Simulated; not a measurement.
# Cu: how settings move the results

Aim, for Cu: make a base run at the listed cell, then test the mixing step, then sweep the length of the Broyden history.

Program: an electronic-structure code. Level of theory: DFT PBE, scalar-relativistic, plane waves, PAW. These are calculated values, not measurements.

2 further runs of the same task are left out: 2 that didn't finish.

## 1. The starting structure

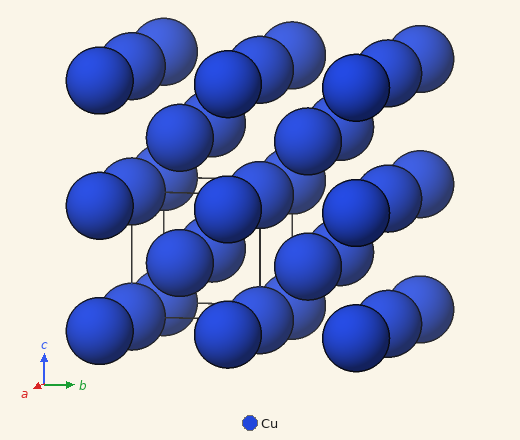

The starting structure, seen slightly off an axis (copper blue). 2×2×2 cells are drawn. Atoms on the faces are drawn again on the opposite ones. The cell drawn here is the conventional one.

Coordinates:

```cif
data_structure
_symmetry_space_group_name_H-M 'I4/mmm'
_symmetry_Int_Tables_number 139
_cell_length_a 2.8856
_cell_length_b 2.8856
_cell_length_c 2.7522
_cell_angle_alpha 90.000
_cell_angle_beta 90.000
_cell_angle_gamma 90.000
_cell_volume 22.92
loop_
_atom_site_label
_atom_site_type_symbol
_atom_site_symmetry_multiplicity
_atom_site_Wyckoff_symbol
_atom_site_fract_x
_atom_site_fract_y
_atom_site_fract_z
_atom_site_occupancy
Cu1 Cu 2 a 0.00000 0.00000 0.00000 1
```

The structure comes from the Materials Project (structure only); it is used as listed.

## 2. Probe: one point at the start

input.yaml

```yaml
crystal:
  lattice:
    - [-1.44279332, 1.44279332, 1.37608145]
    - [1.44279332, -1.44279332, 1.37608145]
    - [1.44279332, 1.44279332, -1.37608145]
  atoms:
    - { symbol: Cu, position: [0.0, 0.0, 0.0] }
basis:
  ecutwfc: 420
kpoints:
  mp_grid: { grid: [8, 8, 8] }
hamiltonian:
  xc: pbe
scf:
  occupations: { method: gaussian, width: 0.1 }
output:
  forces: true
  stress: true
  eigenvalues: true
```

On the command line:

```bash
dft run input.yaml --threads 1 --pin off --max-ram 2560MiB --backend cpu --events-out ev --progress --plain --runs-dir out
```

Output, shortened:

```text
Warning: RAYON_NUM_THREADS=1 ignored (pool sized by the plan → 1); use --threads N
[...]
Pseudopotentials: kind: paw
Pseudopotential: Cu, paw, valence charge 19, recommended cutoff 420 eV (normal), Cu.paw
Functional definition: PBE
[...]
Crystal: 1 atoms, lattice volume = 11.458 Å³
Basis set: ecut = 420 eV, 225 PW (Γ), exchange–correlation on 36×36×36 points (8 copies of the dense FFT grid, shifted against one another)
Bands: 14, of which v1, the nominal top of the filled ones, is band 10 counted from 1 (9 counted from 0)
Symmetry: 16 space group operations
Space group: I4/mmm (ITA 139), of the structure as read, at distance tolerance 2.3e-5 Å
k-points: 59 of 512
[...]
SCF iter   1: F=—  HF=-6625.090069 eV  |F-HF|=—  |Δ(HF+E_count)|=         —  Δρ=1.84e-3  dr2=1.32e-4  ethr=1.77e-3  ⟨swp⟩=5.4  Hψ=4126  notcnv=0
[...]
SCF iter   6: F=-6625.090199 eV  HF=-6625.090199 eV  |F-HF|=7.28e-12  |Δ(HF+E_count)|=  7.79e-10  Δρ=2.89e-7  dr2=3.22e-12  ethr=3.17e-12  ⟨swp⟩=2.4  Hψ=2653  notcnv=0
[...]
SCF converged after 6 iterations
Free energy (F): -6625.090199 eV
[...]
E sigma→0 (E₀):  -6625.087644 eV
Entropy (-TS):   -0.005110 eV (-5.110 meV/atom)
Fermi energy:    17.524459 eV
[...]
--- Forces (eV/Å), atoms counted from 1 ---
  atom   1  Cu     0.00000000     0.00000000     0.00000000
[...]
--- Stress (GPa, compression-positive) ---
        7.310264      -0.000000       0.000000
       -0.000000       7.310264       0.000000
        0.000000       0.000000       7.827547
  P = ⅓ Tr σ = 7.4827 GPa (74.827 kbar)
--- Band table (eV; the first three rows and the last of 59) ---
  k-point 0: bands = ["-95.2361", "-52.5394", "-52.5394", "-52.5336", "7.7899", "14.1157", "14.3185", "14.3185", "15.2004", "15.4018", "42.3065", "42.3065", "43.5657", "46.0536"]
[...]
```

Wall time 2.2 s (1 thread of Intel Xeon at 2.50GHz (Skylake/Cascade Lake), shared host); peak memory 0.28 GiB.

From the probe: pressure 7.5 GPa, largest force 0.00 eV/Å, gap on this mesh none (metal). The gap decides the next run's mesh: 20×20×20 points.

## 3. Base run on a denser mesh

input.yaml, as its differences from that of step 2:

```diff
@@ -10,3 +10,3 @@
 kpoints:
-  mp_grid: { grid: [8, 8, 8] }
+  mp_grid: { grid: [20, 20, 20] }
 hamiltonian:
@@ -19 +19,2 @@
   eigenvalues: true
+  populations: true
```

On the command line:

```bash
dft run input.yaml --threads 1 --pin off --max-ram 2560MiB --backend cpu --events-out ev --progress --plain --runs-dir out
```

Output, shortened:

```text
Warning: RAYON_NUM_THREADS=1 ignored (pool sized by the plan → 1); use --threads N
[...]
Pseudopotentials: kind: paw
Pseudopotential: Cu, paw, valence charge 19, recommended cutoff 420 eV (normal), Cu.paw
Functional definition: PBE
[...]
Crystal: 1 atoms, lattice volume = 11.458 Å³
Basis set: ecut = 420 eV, 225 PW (Γ), exchange–correlation on 36×36×36 points (8 copies of the dense FFT grid, shifted against one another)
Bands: 14, of which v1, the nominal top of the filled ones, is band 10 counted from 1 (9 counted from 0)
Symmetry: 16 space group operations
Space group: I4/mmm (ITA 139), of the structure as read, at distance tolerance 2.3e-5 Å
k-points: 641 of 8000
[...]
SCF iter   1: F=—  HF=-6625.125161 eV  |F-HF|=—  |Δ(HF+E_count)|=         —  Δρ=9.49e-4  dr2=2.10e-5  ethr=1.77e-3  ⟨swp⟩=5.4  Hψ=44990  notcnv=0
[...]
SCF iter   6: F=-6625.125318 eV  HF=-6625.125318 eV  |F-HF|=2.73e-12  |Δ(HF+E_count)|=  7.28e-11  Δρ=1.80e-7  dr2=7.81e-13  ethr=1.94e-12  ⟨swp⟩=2.1  Hψ=29566  notcnv=0
[...]
SCF converged after 6 iterations
Free energy (F): -6625.125318 eV
[...]
E sigma→0 (E₀):  -6625.124214 eV
Entropy (-TS):   -0.002208 eV (-2.208 meV/atom)
Fermi energy:    17.447479 eV
[...]
--- Forces (eV/Å), atoms counted from 1 ---
  atom   1  Cu     0.00000000     0.00000000     0.00000000
[...]
--- Stress (GPa, compression-positive) ---
        7.451484       0.000000       0.000000
        0.000000       7.451484       0.000000
       -0.000000      -0.000000       6.970344
  P = ⅓ Tr σ = 7.2911 GPa (72.911 kbar)
--- Band table (eV; the first three rows and the last of 641) ---
  k-point 0: bands = ["-95.2273", "-52.5325", "-52.5270", "-52.5270", "7.7910", "14.1262", "14.3225", "14.3225", "15.2046", "15.4153", "42.3065", "42.3065", "43.5673", "46.0569"]
[...]
--- Löwdin populations: 1 site ---
  site symbol       q [e]
     0     Cu     18.8300
  spilling = 0.008948 (of n_electrons = 19.000000)
```

It took 17 s on 1 thread of Intel Xeon at 2.50GHz (Skylake/Cascade Lake), shared host; peak memory 0.41 GiB.

Per atom:

```csv
atom,Löwdin electrons
Cu1,18.83
```

The Löwdin counts miss 0.17 of the 19 electrons, which the atomic orbitals do not span, so they are no charges.

This run gives -6625.1242 eV/atom at zero smearing, pressure 7.29 GPa and no gap on the mesh.

## 4. Mixing step: 0.2

input.yaml, as its differences from that of step 3:

```diff
@@ -15,2 +15,6 @@
   occupations: { method: gaussian, width: 0.1 }
+  mixing: { beta: 0.2 }
+  max_iter: 120
+  lower_state_search: "off"
+  initial_density: { chi_scale: 0, normalization: atom }
 output:
@@ -19,2 +23 @@
   eigenvalues: true
-  populations: true
```

On the command line:

```bash
dft run input.yaml --threads 1 --pin off --max-ram 2560MiB --backend cpu --events-out ev --progress --plain --runs-dir out
```

Output, shortened:

```text
Warning: RAYON_NUM_THREADS=1 ignored (pool sized by the plan → 1); use --threads N
[...]
Pseudopotentials: kind: paw
Pseudopotential: Cu, paw, valence charge 19, recommended cutoff 420 eV (normal), Cu.paw
Functional definition: PBE
[...]
Crystal: 1 atoms, lattice volume = 11.458 Å³
Basis set: ecut = 420 eV, 225 PW (Γ), exchange–correlation on 36×36×36 points (8 copies of the dense FFT grid, shifted against one another)
Bands: 14, of which v1, the nominal top of the filled ones, is band 10 counted from 1 (9 counted from 0)
Symmetry: 16 space group operations
Space group: I4/mmm (ITA 139), of the structure as read, at distance tolerance 2.3e-5 Å
k-points: 641 of 8000
[...]
SCF iter   1: F=—  HF=-6626.049889 eV  |F-HF|=—  |Δ(HF+E_count)|=         —  Δρ=2.62e-1  dr2=4.83e0  ethr=3.10e-3  ⟨swp⟩=5.3  Hψ=44220  notcnv=0
[...]
SCF iter   6: F=-6625.125318 eV  HF=-6625.125318 eV  |F-HF|=1.70e-8  |Δ(HF+E_count)|=   1.43e-5  Δρ=2.02e-5  dr2=1.50e-8  ethr=5.26e-10  ⟨swp⟩=6.3  Hψ=50619  notcnv=0
[...]
SCF converged after 6 iterations
Free energy (F): -6625.125318 eV
[...]
E sigma→0 (E₀):  -6625.124214 eV
Entropy (-TS):   -0.002208 eV (-2.208 meV/atom)
Fermi energy:    17.447431 eV
[...]
--- Forces (eV/Å), atoms counted from 1 ---
  atom   1  Cu     0.00000000     0.00000000     0.00000000
[...]
--- Stress (GPa, compression-positive) ---
        7.452142       0.000000       0.000000
        0.000000       7.452142       0.000000
        0.000000      -0.000000       6.970807
  P = ⅓ Tr σ = 7.2917 GPa (72.917 kbar)
--- Band table (eV; the first three rows and the last of 641) ---
  k-point 0: bands = ["-95.2274", "-52.5325", "-52.5271", "-52.5271", "7.7909", "14.1261", "14.3225", "14.3225", "15.2046", "15.4153", "42.3064", "42.3064", "43.5672", "46.0569"]
[...]
```

Run time: 15 s. Hardware: 1 thread of Intel Xeon at 2.50GHz (Skylake/Cascade Lake), shared host; peak memory 0.38 GiB.

This run gives -6625.1242 eV/atom at zero smearing, pressure 7.29 GPa and no gap on the mesh.

## 5. Mixing step: 0.4

input.yaml, as its differences from that of step 4:

```diff
@@ -15,3 +15,3 @@
   occupations: { method: gaussian, width: 0.1 }
-  mixing: { beta: 0.2 }
+  mixing: { beta: 0.4 }
   max_iter: 120
```

On the command line:

```bash
dft run input.yaml --threads 1 --pin off --max-ram 2560MiB --backend cpu --events-out ev --progress --plain --runs-dir out
```

Output, shortened:

```text
Warning: RAYON_NUM_THREADS=1 ignored (pool sized by the plan → 1); use --threads N
[...]
Pseudopotentials: kind: paw
Pseudopotential: Cu, paw, valence charge 19, recommended cutoff 420 eV (normal), Cu.paw
Functional definition: PBE
[...]
Crystal: 1 atoms, lattice volume = 11.458 Å³
Basis set: ecut = 420 eV, 225 PW (Γ), exchange–correlation on 36×36×36 points (8 copies of the dense FFT grid, shifted against one another)
Bands: 14, of which v1, the nominal top of the filled ones, is band 10 counted from 1 (9 counted from 0)
Symmetry: 16 space group operations
Space group: I4/mmm (ITA 139), of the structure as read, at distance tolerance 2.3e-5 Å
k-points: 641 of 8000
[...]
SCF iter   1: F=—  HF=-6626.049889 eV  |F-HF|=—  |Δ(HF+E_count)|=         —  Δρ=2.62e-1  dr2=4.83e0  ethr=3.10e-3  ⟨swp⟩=5.3  Hψ=44220  notcnv=0
[...]
SCF iter   7: F=-6625.125318 eV  HF=-6625.125318 eV  |F-HF|=1.18e-8  |Δ(HF+E_count)|=   1.60e-7  Δρ=1.67e-5  dr2=1.71e-8  ethr=5.26e-10  ⟨swp⟩=5.2  Hψ=37229  notcnv=0
[...]
SCF converged after 7 iterations
Free energy (F): -6625.125318 eV
[...]
E sigma→0 (E₀):  -6625.124214 eV
Entropy (-TS):   -0.002208 eV (-2.208 meV/atom)
Fermi energy:    17.447412 eV
[...]
--- Forces (eV/Å), atoms counted from 1 ---
  atom   1  Cu     0.00000000     0.00000000    -0.00000000
[...]
--- Stress (GPa, compression-positive) ---
        7.451635       0.000000       0.000000
        0.000000       7.451635      -0.000000
        0.000000      -0.000000       6.970438
  P = ⅓ Tr σ = 7.2912 GPa (72.912 kbar)
--- Band table (eV; the first three rows and the last of 641) ---
  k-point 0: bands = ["-95.2275", "-52.5326", "-52.5272", "-52.5272", "7.7909", "14.1261", "14.3224", "14.3224", "15.2045", "15.4152", "42.3065", "42.3065", "43.5673", "46.0569"]
[...]
```

Run time: 15 s. Hardware: 1 thread of Intel Xeon at 2.50GHz (Skylake/Cascade Lake), shared host; peak memory 0.38 GiB.

Result: -6625.1242 eV/atom at zero smearing, pressure 7.29 GPa and no gap on the mesh.

## 6. Mixing step: 0.6

input.yaml, as its differences from that of step 5:

```diff
@@ -15,3 +15,3 @@
   occupations: { method: gaussian, width: 0.1 }
-  mixing: { beta: 0.4 }
+  mixing: { beta: 0.6 }
   max_iter: 120
```

On the command line:

```bash
dft run input.yaml --threads 1 --pin off --max-ram 2560MiB --backend cpu --events-out ev --progress --plain --runs-dir out
```

Output, shortened:

```text
Warning: RAYON_NUM_THREADS=1 ignored (pool sized by the plan → 1); use --threads N
[...]
Pseudopotentials: kind: paw
Pseudopotential: Cu, paw, valence charge 19, recommended cutoff 420 eV (normal), Cu.paw
Functional definition: PBE
[...]
Crystal: 1 atoms, lattice volume = 11.458 Å³
Basis set: ecut = 420 eV, 225 PW (Γ), exchange–correlation on 36×36×36 points (8 copies of the dense FFT grid, shifted against one another)
Bands: 14, of which v1, the nominal top of the filled ones, is band 10 counted from 1 (9 counted from 0)
Symmetry: 16 space group operations
Space group: I4/mmm (ITA 139), of the structure as read, at distance tolerance 2.3e-5 Å
k-points: 641 of 8000
[...]
SCF iter   1: F=—  HF=-6626.049889 eV  |F-HF|=—  |Δ(HF+E_count)|=         —  Δρ=2.62e-1  dr2=4.83e0  ethr=3.10e-3  ⟨swp⟩=5.3  Hψ=44220  notcnv=0
[...]
SCF iter   8: F=-6625.125318 eV  HF=-6625.125318 eV  |F-HF|=1.36e-8  |Δ(HF+E_count)|=   1.92e-7  Δρ=1.76e-5  dr2=2.08e-8  ethr=5.26e-10  ⟨swp⟩=5.0  Hψ=36277  notcnv=0
[...]
SCF converged after 8 iterations
Free energy (F): -6625.125318 eV
[...]
E sigma→0 (E₀):  -6625.124214 eV
Entropy (-TS):   -0.002208 eV (-2.208 meV/atom)
Fermi energy:    17.447402 eV
[...]
--- Forces (eV/Å), atoms counted from 1 ---
  atom   1  Cu     0.00000000     0.00000000    -0.00000000
[...]
--- Stress (GPa, compression-positive) ---
        7.451726       0.000000       0.000000
        0.000000       7.451726       0.000000
        0.000000      -0.000000       6.970534
  P = ⅓ Tr σ = 7.2913 GPa (72.913 kbar)
--- Band table (eV; the first three rows and the last of 641) ---
  k-point 0: bands = ["-95.2275", "-52.5327", "-52.5272", "-52.5272", "7.7909", "14.1260", "14.3224", "14.3224", "15.2045", "15.4152", "42.3065", "42.3065", "43.5673", "46.0569"]
[...]
```

Wall time 17 s (1 thread of Intel Xeon at 2.50GHz (Skylake/Cascade Lake), shared host); peak memory 0.38 GiB.

Read-out: -6625.1242 eV/atom at zero smearing, pressure 7.29 GPa and no gap on the mesh.

## 7. Mixing step set to 0.8

input.yaml, as its differences from that of step 6:

```diff
@@ -15,3 +15,3 @@
   occupations: { method: gaussian, width: 0.1 }
-  mixing: { beta: 0.6 }
+  mixing: { beta: 0.8 }
   max_iter: 120
```

On the command line:

```bash
dft run input.yaml --threads 1 --pin off --max-ram 2560MiB --backend cpu --events-out ev --progress --plain --runs-dir out
```

Output, shortened:

```text
Warning: RAYON_NUM_THREADS=1 ignored (pool sized by the plan → 1); use --threads N
[...]
Pseudopotentials: kind: paw
Pseudopotential: Cu, paw, valence charge 19, recommended cutoff 420 eV (normal), Cu.paw
Functional definition: PBE
[...]
Crystal: 1 atoms, lattice volume = 11.458 Å³
Basis set: ecut = 420 eV, 225 PW (Γ), exchange–correlation on 36×36×36 points (8 copies of the dense FFT grid, shifted against one another)
Bands: 14, of which v1, the nominal top of the filled ones, is band 10 counted from 1 (9 counted from 0)
Symmetry: 16 space group operations
Space group: I4/mmm (ITA 139), of the structure as read, at distance tolerance 2.3e-5 Å
k-points: 641 of 8000
[...]
SCF iter   1: F=—  HF=-6626.049889 eV  |F-HF|=—  |Δ(HF+E_count)|=         —  Δρ=2.62e-1  dr2=4.83e0  ethr=3.10e-3  ⟨swp⟩=5.3  Hψ=44220  notcnv=0
[...]
SCF iter   8: F=-6625.125318 eV  HF=-6625.125318 eV  |F-HF|=9.09e-13  |Δ(HF+E_count)|=  6.08e-10  Δρ=1.00e-7  dr2=6.70e-13  ethr=2.08e-11  ⟨swp⟩=1.8  Hψ=24514  notcnv=0
[...]
SCF converged after 8 iterations
Free energy (F): -6625.125318 eV
[...]
E sigma→0 (E₀):  -6625.124214 eV
Entropy (-TS):   -0.002208 eV (-2.208 meV/atom)
Fermi energy:    17.447479 eV
[...]
--- Forces (eV/Å), atoms counted from 1 ---
  atom   1  Cu     0.00000000     0.00000000     0.00000000
[...]
--- Stress (GPa, compression-positive) ---
        7.451471       0.000000       0.000000
        0.000000       7.451471       0.000000
        0.000000       0.000000       6.970321
  P = ⅓ Tr σ = 7.2911 GPa (72.911 kbar)
--- Band table (eV; the first three rows and the last of 641) ---
  k-point 0: bands = ["-95.2273", "-52.5325", "-52.5270", "-52.5270", "7.7910", "14.1262", "14.3225", "14.3225", "15.2046", "15.4153", "42.3065", "42.3065", "43.5673", "46.0569"]
[...]
```

Run time: 19 s. Hardware: 1 thread of Intel Xeon at 2.50GHz (Skylake/Cascade Lake), shared host; peak memory 0.38 GiB.

This run gives -6625.1242 eV/atom at zero smearing, pressure 7.29 GPa and no gap on the mesh.

## 8. Mixing step: 1

input.yaml, as its differences from that of step 7:

```diff
@@ -15,3 +15,3 @@
   occupations: { method: gaussian, width: 0.1 }
-  mixing: { beta: 0.8 }
+  mixing: { beta: 1.0 }
   max_iter: 120
```

On the command line:

```bash
dft run input.yaml --threads 1 --pin off --max-ram 2560MiB --backend cpu --events-out ev --progress --plain --runs-dir out
```

Output, shortened:

```text
Warning: RAYON_NUM_THREADS=1 ignored (pool sized by the plan → 1); use --threads N
[...]
Pseudopotentials: kind: paw
Pseudopotential: Cu, paw, valence charge 19, recommended cutoff 420 eV (normal), Cu.paw
Functional definition: PBE
[...]
Crystal: 1 atoms, lattice volume = 11.458 Å³
Basis set: ecut = 420 eV, 225 PW (Γ), exchange–correlation on 36×36×36 points (8 copies of the dense FFT grid, shifted against one another)
Bands: 14, of which v1, the nominal top of the filled ones, is band 10 counted from 1 (9 counted from 0)
Symmetry: 16 space group operations
Space group: I4/mmm (ITA 139), of the structure as read, at distance tolerance 2.3e-5 Å
k-points: 641 of 8000
[...]
SCF iter   1: F=—  HF=-6626.049889 eV  |F-HF|=—  |Δ(HF+E_count)|=         —  Δρ=2.62e-1  dr2=4.83e0  ethr=3.10e-3  ⟨swp⟩=5.3  Hψ=44220  notcnv=0
[...]
SCF iter   8: F=-6625.125318 eV  HF=-6625.125318 eV  |F-HF|=8.62e-9  |Δ(HF+E_count)|=   1.98e-7  Δρ=1.37e-5  dr2=1.36e-8  ethr=5.26e-10  ⟨swp⟩=6.3  Hψ=40987  notcnv=0
[...]
SCF converged after 8 iterations
Free energy (F): -6625.125318 eV
[...]
E sigma→0 (E₀):  -6625.124214 eV
Entropy (-TS):   -0.002207 eV (-2.207 meV/atom)
Fermi energy:    17.447545 eV
[...]
--- Forces (eV/Å), atoms counted from 1 ---
  atom   1  Cu     0.00000000     0.00000000     0.00000000
[...]
--- Stress (GPa, compression-positive) ---
        7.451258       0.000000       0.000000
        0.000000       7.451258      -0.000000
        0.000000      -0.000000       6.970154
  P = ⅓ Tr σ = 7.2909 GPa (72.909 kbar)
--- Band table (eV; the first three rows and the last of 641) ---
  k-point 0: bands = ["-95.2272", "-52.5324", "-52.5269", "-52.5269", "7.7910", "14.1263", "14.3226", "14.3226", "15.2047", "15.4154", "42.3065", "42.3065", "43.5673", "46.0569"]
[...]
```

Run time: 16 s. Hardware: 1 thread of Intel Xeon at 2.50GHz (Skylake/Cascade Lake), shared host; peak memory 0.38 GiB.

Result: -6625.1242 eV/atom at zero smearing, pressure 7.29 GPa and no gap on the mesh.

## 9. The sweep of the mixing step side by side

Each run starts from the atoms' densities, without the program's better default start.

```csv
mixing step,converged,SCF cycles,energy above the lowest (meV/atom),CPU time
0.2,yes,6,0.00,15 s
0.4,yes,7,0.00,15 s
0.6,yes,8,0.00,17 s
0.8,yes,8,0.00,19 s
1,yes,8,0.00,16 s
```

Times: CPU seconds on a shared machine, a rough guide.

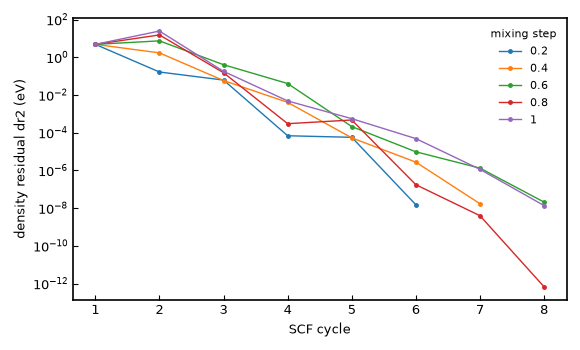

Density residual by cycle (the first 60 at most).

## 10. Length of the Broyden history: 1

input.yaml, as its differences from that of step 8:

```diff
@@ -15,3 +15,3 @@
   occupations: { method: gaussian, width: 0.1 }
-  mixing: { beta: 1.0 }
+  mixing: { ndim: 1, algorithm: broyden }
   max_iter: 120
```

On the command line:

```bash
dft run input.yaml --threads 1 --pin off --max-ram 2560MiB --backend cpu --events-out ev --progress --plain --runs-dir out
```

Output, shortened:

```text
Warning: RAYON_NUM_THREADS=1 ignored (pool sized by the plan → 1); use --threads N
[...]
Pseudopotentials: kind: paw
Pseudopotential: Cu, paw, valence charge 19, recommended cutoff 420 eV (normal), Cu.paw
Functional definition: PBE
[...]
Crystal: 1 atoms, lattice volume = 11.458 Å³
Basis set: ecut = 420 eV, 225 PW (Γ), exchange–correlation on 36×36×36 points (8 copies of the dense FFT grid, shifted against one another)
Bands: 14, of which v1, the nominal top of the filled ones, is band 10 counted from 1 (9 counted from 0)
Symmetry: 16 space group operations
Space group: I4/mmm (ITA 139), of the structure as read, at distance tolerance 2.3e-5 Å
k-points: 641 of 8000
[...]
SCF iter   1: F=—  HF=-6626.049889 eV  |F-HF|=—  |Δ(HF+E_count)|=         —  Δρ=2.62e-1  dr2=4.83e0  ethr=3.10e-3  ⟨swp⟩=5.3  Hψ=44218  notcnv=0
[...]
SCF iter  11: F=-6625.125318 eV  HF=-6625.125318 eV  |F-HF|=5.32e-9  |Δ(HF+E_count)|=   1.21e-9  Δρ=1.17e-5  dr2=7.79e-9  ethr=5.26e-10  ⟨swp⟩=5.6  Hψ=31424  notcnv=0
[...]
SCF converged after 11 iterations
Stability not checked: this state was not tested for a lower state beside it, because the mixer in use, unlike msr1, does not test its closes by its own steps (another_mixer; see scf.mixing.algorithm and scf.lower_state_search)
Free energy (F): -6625.125318 eV
[...]
E sigma→0 (E₀):  -6625.124214 eV
Entropy (-TS):   -0.002208 eV (-2.208 meV/atom)
Fermi energy:    17.447437 eV
[...]
--- Forces (eV/Å), atoms counted from 1 ---
  atom   1  Cu     0.00000000     0.00000000     0.00000000
[...]
--- Stress (GPa, compression-positive) ---
        7.451633       0.000000       0.000000
        0.000000       7.451633      -0.000000
        0.000000       0.000000       6.970454
  P = ⅓ Tr σ = 7.2912 GPa (72.912 kbar)
--- Band table (eV; the first three rows and the last of 641) ---
  k-point 0: bands = ["-95.2274", "-52.5326", "-52.5271", "-52.5271", "7.7910", "14.1261", "14.3225", "14.3225", "15.2046", "15.4153", "42.3065", "42.3065", "43.5673", "46.0569"]
[...]
```

Wall time 19 s (1 thread of Intel Xeon at 2.50GHz (Skylake/Cascade Lake), shared host); peak memory 0.38 GiB.

Result: -6625.1242 eV/atom at zero smearing, pressure 7.29 GPa and no gap on the mesh.

(Continued in part 2 of 2.)
